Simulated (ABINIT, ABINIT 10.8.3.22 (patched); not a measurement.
## NaHO (R3m): RPA correlation energy against the basis

How does the RPA correlation energy of NaHO (R3m) approach its basis limit?

Method: LDA and many-body steps on it, plane waves, in ABINIT 10.8.3.22 (patched build).

## 1. Starting point

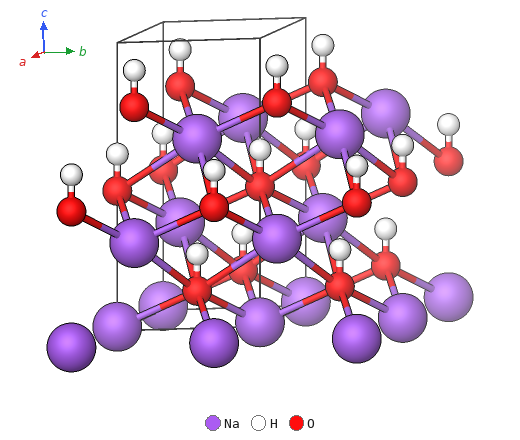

The cell as given, slightly off an axis (sodium purple, hydrogen white, oxygen red). 2×2×1 cells are drawn. This picture shows the conventional cell, with its axes. Bonds to atoms that aren't drawn are left out. Some periodic images of atoms are drawn too.

The cell and positions are those that the Materials Project relaxed with its own functionals (PBE, PBE+U or r2SCAN), kept fixed.

## 2. Empty states on the mesh, 4×4×4 mesh, 113 bands

This step: ABINIT 10.8.3.22 (patched build); DFT, LDA, plane waves, norm-conserving pseudopotentials.

The sums over transitions need many empty states on a uniform mesh; this step solves for them.

run.abi

```
acell 3*1.0 Angstrom
rprim 
  1.905653384186 1.100229494321 2.540512334809
  -1.905653384186 1.100229494321 2.540512334809
  0.000000000000 -2.200458988704 2.540512334782
ntypat 3
znucl 11 1 8
natom 3
typat 1 2 3
xred 
  0.014030000000 0.014030000000 0.014030000000
  0.613306000000 0.613306000000 0.613306000000
  0.485869000000 0.485869000000 0.485869000000
pp_dirpath "pseudos"
pseudos "Na.upf, H.upf, O.upf"
ecut 38
ngkpt 4 4 4
nshiftk 1
shiftk 0 0 0
kptopt 1
chksymbreak 0
iscf -2
irdden 1
istwfk *1
nband 113
nbdbuf 10
tolwfr 1e-09
nstep 60
prtvol 0
indata_prefix "in"
outdata_prefix "out"
tmpdata_prefix "tmp"
```

Launch:

```sh
> abinit run.abi > log
```

Numbers of over 12 decimals in the logs are rounded to 6 here.

The log of the run:

```text
.Version 10.8.3.22 of ABINIT. v10.8.2 released Aug 2026.

 Symmetries : space group R3 m (#160); Bravais hR (rhombohedral)
[... echo of the input left out ...]
== DATASET  1 ==================================================================
-   mpi_nproc: 1, omp_nthreads: -1 (-1 if OMP is not activated)

--- !DatasetInfo
iteration_state: {dtset: 1, }
dimensions: {natom: 3, nkpt: 13, mband: 113, nsppol: 1, nspinor: 1, nspden: 1, mpw: 2428, }
cutoff_energies: {ecut:  38.0, pawecutdg:  -1.0, }
electrons: {nelect:   1.60000000E+01, charge:   0.00000000E+00, occopt:   1.00000000E+00, tsmear:   1.00000000E-02, }

 Real(R)+Recip(G) space primitive vectors, cartesian coordinates (Bohr,Bohr^-1):
 R(1)=  3.6011630  2.0791324  4.8008725  G(1)=  0.1388440  0.0801616  0.0694318
 R(2)= -3.6011630  2.0791324  4.8008725  G(2)= -0.1388440  0.0801616  0.0694318
 R(3)=  0.0000000 -4.1582648  4.8008725  G(3)=  0.0000000 -0.1603233  0.0694318
 Unit cell volume ucvol=  2.1567329E+02 bohr^3
 Angles (23,13,12)=  6.90815328E+01  6.90815328E+01  6.90815328E+01 degrees

 getcut: wavevector=  0.0000  0.0000  0.0000  ngfft=  36  36  36
         ecut(hartree)=     38.000   => boxcut(ratio)=   2.04363

--- Pseudopotential description ------------------------------------------------
- Na Generated using ONCVPSP code by D. R. Hamann
- 11.00000   9.00000  180309                  znucl, zion, pspdat
12 -1012 1 -1 1968                            pspcod,pspxc,lmax,lloc,mmax
     nproj     2     2     0
  pspatm : epsatm=    9.37365322
         --- l  ekb(1:nproj) -->
             0    2.664741   -0.674314
             1   -6.796556   -2.419774
 pspatm: atomic psp has been read  and splines computed

- H Generated using ONCVPSP code by D. R. Hamann
-  1.00000   1.00000  180309                  znucl, zion, pspdat
12 -1012 1 -1 1180                            pspcod,pspxc,lmax,lloc,mmax
     nproj     2     1     0
  pspatm : epsatm=    0.35439867
         --- l  ekb(1:nproj) -->
             0   -1.665338   -0.519510
             1   -0.275071
 pspatm: atomic psp has been read  and splines computed

- O Generated using ONCVPSP code by D. R. Hamann
-  8.00000   6.00000  201201                  znucl, zion, pspdat
12 -1012 2 -1 926                             pspcod,pspxc,lmax,lloc,mmax
     nproj     2     2     1
  pspatm : epsatm=    6.27558587
         --- l  ekb(1:nproj) -->
[...]
2   -1.033686
 pspatm: atomic psp has been read  and splines computed

--------------------------------------------------------------------------------

================================================================================
 prteigrs : about to open file out_EIG
 Non-SCF case, kpt    1 (  0.00000  0.00000  0.00000), residuals and eigenvalues=
  2.01E-10  8.42E-11  5.75E-10  2.98E-11  2.34E-10  5.47E-11  1.45E-10  4.23E-10
  9.95E-10  4.72E-11  6.50E-10  4.69E-10  1.70E-10  2.26E-10  8.55E-10  1.83E-10
  7.95E-10  8.07E-10  2.87E-11  4.27E-10  2.83E-10  5.57E-10  2.38E-11  3.29E-10
[...]
3.05E-04
 -1.8105E+00 -7.9962E-01 -7.9962E-01 -7.9887E-01 -6.4460E-01 -1.4598E-01
 -2.5807E-02 -2.5807E-02  8.7194E-02  4.4655E-01  4.4655E-01  4.5892E-01
  5.9542E-01  6.3627E-01  6.3627E-01  7.0792E-01  7.0792E-01  8.2733E-01
[...]
4.0702E+00  4.0809E+00  4.1754E+00  4.1754E+00  4.1984E+00  4.2529E+00
  4.2774E+00  4.2912E+00  4.2912E+00  4.3555E+00  4.3555E+00  4.4560E+00
  4.4560E+00  4.4890E+00  4.5149E+00  4.6465E+00  4.6485E+00
 prteigrs : prtvol=0 or 1, do not print more k-points.

--- !ResultsGS
iteration_state: {dtset: 1, }
comment   : Summary of ground state results
lattice_vectors:
- [  3.6011630,   2.0791324,   4.8008725, ]
- [ -3.6011630,   2.0791324,   4.8008725, ]
- [  0.0000000,  -4.1582648,   4.8008725, ]
lattice_lengths: [   6.35134,    6.35134,    6.35134, ]
lattice_angles: [ 69.082,  69.082,  69.082, ] # degrees, (23, 13, 12)
lattice_volume:   2.1567329E+02
convergence: {deltae:  0.000E+00, res2:  0.000E+00, residm:  9.972E-10, diffor:  0.000E+00, }
etotal    :  -6.27573948E+01
entropy   :   0.00000000E+00
fermie    :  -2.58065891E-02
cartesian_stress_tensor: null
pressure_GPa: null
xred      :
- [  1.4030E-02,   1.4030E-02,   1.4030E-02, Na]
- [  6.1331E-01,   6.1331E-01,   6.1331E-01,  H]
- [  4.8587E-01,   4.8587E-01,   4.8587E-01,  O]
cartesian_forces: null
force_length_stats: {min: null, max: null, mean: null, }

 Integrated electronic density in atomic spheres:
 ------------------------------------------------
 Atom  Sphere_radius  Integrated_density
[...]
================================================================================

 ----iterations are completed or convergence reached----

 Mean square residual over all n,k,spin=   35.759E-11; max=  99.716E-11
 reduced coordinates (array xred) for    3 atoms
[...]
0.613306000000      0.613306000000      0.613306000000
       0.485869000000      0.485869000000      0.485869000000

 cartesian coordinates (angstrom) at end:
    1     -0.000000    -8.7e-13     0.106930
    2     -0.000000    -3.803e-11     4.674334
    3      0.000000    -3.012e-11     3.703069
 length scales=  1.889726125908  1.889726125908  1.889726125908 bohr
              =  1.000000000000  1.000000000000  1.000000000000 angstroms
 prteigrs : about to open file out_EIG
 Eigenvalues (hartree) for nkpt=  13  k points:
 kpt#   1, nband=113, wtk=  0.01563, kpt=  0.0000  0.0000  0.0000 (reduced coord)
[...]
4.07024    4.08089    4.17536    4.17536    4.19843    4.25291    4.27739    4.29117
   4.29117    4.35551    4.35551    4.45601    4.45602    4.48905    4.51485    4.64651
   4.64852
 prteigrs : prtvol=0 or 1, do not print more k-points.

== END DATASET(S) ==============================================================
================================================================================

 -outvars: echo values of variables after computation  --------
            nband         113
             nkpt          13
          spgroup         160
 [... the other variables as echoed above ...]

 Calculation completed.
```

Run time: 74 s. Hardware: 1 MPI rank of Intel Xeon Platinum 8375C at 2.90GHz (Ice Lake), shared host; peak memory 0.11 GiB.

This step gave:

| Quantity | Value |
| --- | --- |
| gap | 3.075 eV |
| k of the valence top | 0, 0, 0 |
| k of the conduction bottom | 0, 0, 0 |
| least direct gap | 3.075 eV |
| k points computed | 13 |
| lowest point of the top converged band, above the valence top | 111.0954 eV |

On this mesh the gap is 3.075 eV.

The density comes from a self-consistent run that is not shown.

## 3. RPA energy: 4×4×4 mesh, 23 bands, screening to 43.5 eV

The RPA dielectric matrix is built and inverted for each q.

This step: RPA screening on LDA, plane waves, norm-conserving pseudopotentials.

Edit run.abi of step 2 so:

```diff
@@ -21,10 +21,15 @@
 chksymbreak 0
-iscf -2
-irdden 1
 istwfk *1
-nband 113
-nbdbuf 10
-tolwfr 1e-09
-nstep 60
-prtvol 0
+occopt 1
+irdwfk 1
+optdriver 3
+nband 23
+ecuteps 1.6
+inclvkb 2
+awtr 1
+symchi 1
+gwcalctyp 1
+nfreqre 0
+nfreqim 8
+gwrpacorr 1
 indata_prefix "in"
```

Launch:

```sh
> abinit run.abi > log
```

The log of the run:

```text
.Version 10.8.3.22 of ABINIT. v10.8.2 released Aug 2026.

 Symmetries : space group R3 m (#160); Bravais hR (rhombohedral)
[... echo of the input left out ...]
== DATASET  1 ==================================================================
-   mpi_nproc: 1, omp_nthreads: -1 (-1 if OMP is not activated)

--- !DatasetInfo
iteration_state: {dtset: 1, }
dimensions: {natom: 3, nkpt: 13, mband: 23, nsppol: 1, nspinor: 1, nspden: 1, mpw: 2428, }
cutoff_energies: {ecut:  38.0, pawecutdg:  -1.0, }
electrons: {nelect:   1.60000000E+01, charge:   0.00000000E+00, occopt:   1.00000000E+00, tsmear:   1.00000000E-02, }

 SCREENING: Calculation of the susceptibility and dielectric matrices

 Based on a program developped by R.W. Godby, V. Olevano, G. Onida, and L. Reining.
 Incorporated in ABINIT by V. Olevano, G.-M. Rignanese, and M. Torrent.
.Using double precision arithmetic ; gwpc =  8

[... cell and pseudopotentials left out ...]
--------------------------------------------------------------------------------

 ==== K-mesh for the wavefunctions ====
 Number of points in the irreducible wedge :    13
[... list of points left out ...]
 Together with  6 symmetry operations and time-reversal symmetry
 yields    64 points in the full Brillouin Zone.

 ==== Q-mesh for the screening function ====
 Number of points in the irreducible wedge :    13
[... list of points left out ...]
 Together with  6 symmetry operations and time-reversal symmetry
 yields    64 points in the full Brillouin Zone.

 setmesh: FFT mesh size selected  =    24x   24x   24
          total number of points  =        13824

 vcoul_init : cutoff-mode = AUXILIARY_FUNCTION
 q-points for optical limit:   1
     1)      0.000010    0.000020    0.000030

- screening: taking advantage of time-reversal symmetry
- Maximum band index for partially occupied states nbvw = 8
- Remaining bands to be divided among processors   nbcw = 15
- Number of bands treated by each node ~15

 Number of electrons calculated from density =   16.0000; Expected =   16.0000
 average of density, n =  0.074186
 r_s =    1.4764
 omega_plasma =   26.2735 [eV]

 calculating chi0 at frequencies [eV] :
  1    0.000000E+00    0.000000E+00
  2    0.000000E+00    1.343289E+03
  3    0.000000E+00    2.404413E+02
[...]
8    0.000000E+00    3.079585E+00
  9    0.000000E+00    5.512287E-01

--------------------------------------------------------------------------------
  q-point number  1        q = ( 0.000000, 0.000000, 0.000000) [r.l.u.]
--------------------------------------------------------------------------------
[... chi0 elements left out ...]
  [... further frequencies ...]

 For q-point:  0.000010 0.000020 0.000030
  dielectric constant =   2.3786
  dielectric constant without local fields =   2.5581

  Average fulfillment of the sum rule on Im[epsilon] for q-point    1 :     21.65  [%]
[... wings left out ...]
  q-point number  2        q = ( 0.250000, 0.000000, 0.000000) [r.l.u.]
--------------------------------------------------------------------------------
[... chi0 elements left out ...]
  [... further frequencies ...]

  Average fulfillment of the sum rule on Im[epsilon] for q-point    2 :     36.95  [%]

 [... 11 further q-points ...]
```

The job ended after 9.9 s (1 MPI rank; peak memory 0.14 GiB).

This step gave:

```
ε∞ with local fields, on this mesh, along the program's q direction : 2.379
the same without local fields                                       : 2.558
plasma frequency                                                    : 26.27 eV
plane waves in the screening matrix                                 : 21
RPA correlation energy                                              : -2.992 eV
```

Local fields lower ε∞ by 7 %. On a Γ-centred mesh this coarse the value itself is usually too large, while a short band sum pulls it down.

## 4. RPA energy: 4×4×4 mesh, 41 bands, screening to 70.7 eV

Edit run.abi of step 3 so:

```diff
@@ -25,4 +25,4 @@
 optdriver 3
-nband 23
-ecuteps 1.6
+nband 41
+ecuteps 2.6
 inclvkb 2
```

Launch:

```sh
> abinit run.abi > log
```

The log of the run:

```text
.Version 10.8.3.22 of ABINIT. v10.8.2 released Aug 2026.

 Symmetries : space group R3 m (#160); Bravais hR (rhombohedral)
[... echo of the input left out ...]
== DATASET  1 ==================================================================
-   mpi_nproc: 1, omp_nthreads: -1 (-1 if OMP is not activated)

--- !DatasetInfo
iteration_state: {dtset: 1, }
dimensions: {natom: 3, nkpt: 13, mband: 41, nsppol: 1, nspinor: 1, nspden: 1, mpw: 2428, }
cutoff_energies: {ecut:  38.0, pawecutdg:  -1.0, }
electrons: {nelect:   1.60000000E+01, charge:   0.00000000E+00, occopt:   1.00000000E+00, tsmear:   1.00000000E-02, }

 SCREENING: Calculation of the susceptibility and dielectric matrices

 Based on a program developped by R.W. Godby, V. Olevano, G. Onida, and L. Reining.
 Incorporated in ABINIT by V. Olevano, G.-M. Rignanese, and M. Torrent.
.Using double precision arithmetic ; gwpc =  8

[... cell and pseudopotentials left out ...]
--------------------------------------------------------------------------------

 ==== K-mesh for the wavefunctions ====
 Number of points in the irreducible wedge :    13
[...]
- Number of bands treated by each node ~33

 Number of electrons calculated from density =   16.0000; Expected =   16.0000
 average of density, n =  0.074186
 r_s =    1.4764
 omega_plasma =   26.2735 [eV]

 calculating chi0 at frequencies [eV] :
  1    0.000000E+00    0.000000E+00
  2    0.000000E+00    1.343289E+03
  3    0.000000E+00    2.404413E+02
[...]
8    0.000000E+00    3.079585E+00
  9    0.000000E+00    5.512287E-01

--------------------------------------------------------------------------------
  q-point number  1        q = ( 0.000000, 0.000000, 0.000000) [r.l.u.]
--------------------------------------------------------------------------------
[... chi0 elements left out ...]
  [... further frequencies ...]

 For q-point:  0.000010 0.000020 0.000030
  dielectric constant =   2.3898
  dielectric constant without local fields =   2.5976

  Average fulfillment of the sum rule on Im[epsilon] for q-point    1 :     39.96  [%]
[... wings left out ...]
  q-point number  2        q = ( 0.250000, 0.000000, 0.000000) [r.l.u.]
--------------------------------------------------------------------------------
[... chi0 elements left out ...]
  [... further frequencies ...]

  Average fulfillment of the sum rule on Im[epsilon] for q-point    2 :     54.47  [%]

 [... 11 further q-points ...]
```

It took 23 s on 1 MPI rank; peak memory 0.2 GiB.

This step gave:

```yaml
eps_infinity_with_local_fields_on_this_mesh_along_the_program_s_q_direction: 2.390
the_same_without_local_fields: 2.598
plasma_frequency: 26.27 eV
plane_waves_in_the_screening_matrix: 51
rpa_correlation_energy: -5.986 eV
```

(Part 1 of 2 ends here.)

[Paths, hosts, dates, memory and timing lines, banners, echoed tables and standing remarks are left out of the program output.]

[Logs are printed without paths, hosts, clocks, repeated set-up lines and the standing remarks that a program may print on its own settings, such as how far it seeks lower states.]

[Runs of the session that timed out or met a known fault of the program may be left out.]

[Hosts, paths, dates, database ids (printed as entryN), source tags and the programs' standing remarks are cut or masked in the printed files.]

[G0W0 gaps are taken among the corrected bands and points alone; a level outside them can change the order at an edge.]

[Where the unnamed code stands beside ABINIT at settings called matched, ABINIT's density can come from a denser mesh and the files from another edition; pairs whose starting gaps differed by over 0.03 eV were left out, so agreement reads better than it is.]
